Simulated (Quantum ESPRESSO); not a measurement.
# Neighbours in Os, shell by shell

Osmium (Os), hexagonal, space group P6₃/mmc (No. 194); a = 2.713 Å and c = 4.290 Å. Cell and atoms were relaxed with LDA in Quantum ESPRESSO.

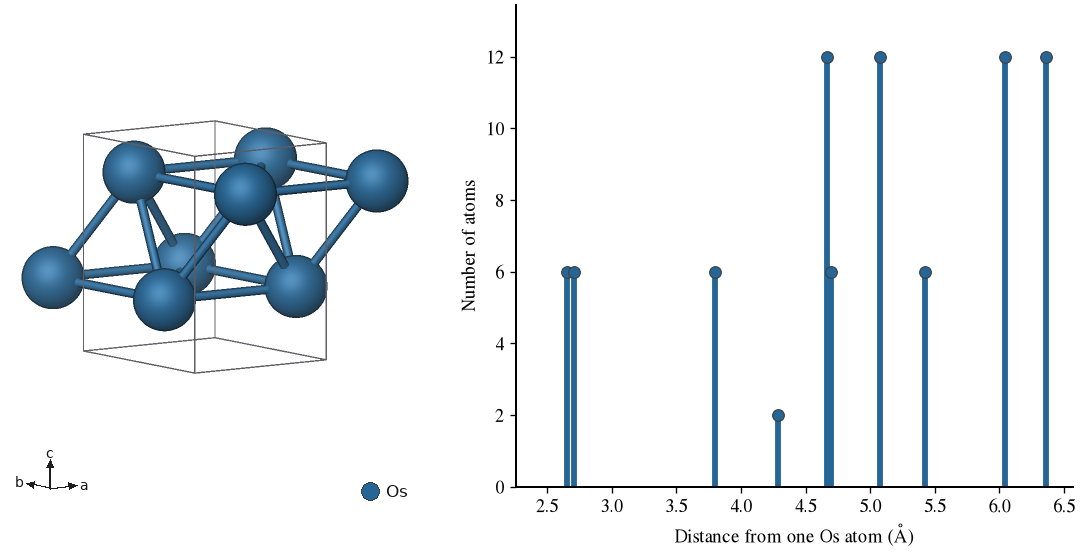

Counting outward from one Os, the atoms come in shells: 6 Os at 2.66 Å, 6 Os at 2.71 Å, 6 Os at 3.80 Å and 2 Os at 4.29 Å. A pair distribution function has its peaks at these distances, each broadened by the atoms' motion.

| distance (Å) | element | atoms |
| --- | --- | --- |
| 2.656 | Os | 6 |
| 2.713 | Os | 6 |
| 3.796 | Os | 6 |
| 4.290 | Os | 2 |
| 4.666 | Os | 12 |
| 4.698 | Os | 6 |
| 5.075 | Os | 12 |
| 5.425 | Os | 6 |
| 6.040 | Os | 12 |
| 6.362 | Os | 12 |

Run time: 1.9 min on 4 MPI ranks of Arm Neoverse V2, shared host (Quantum ESPRESSO's pw.x, cell relaxation, LDA, Os, 2 atoms, k-mesh 18×18×10, cutoff 1006.8 eV).

[This study's Quantum ESPRESSO runs used version 7.5.]
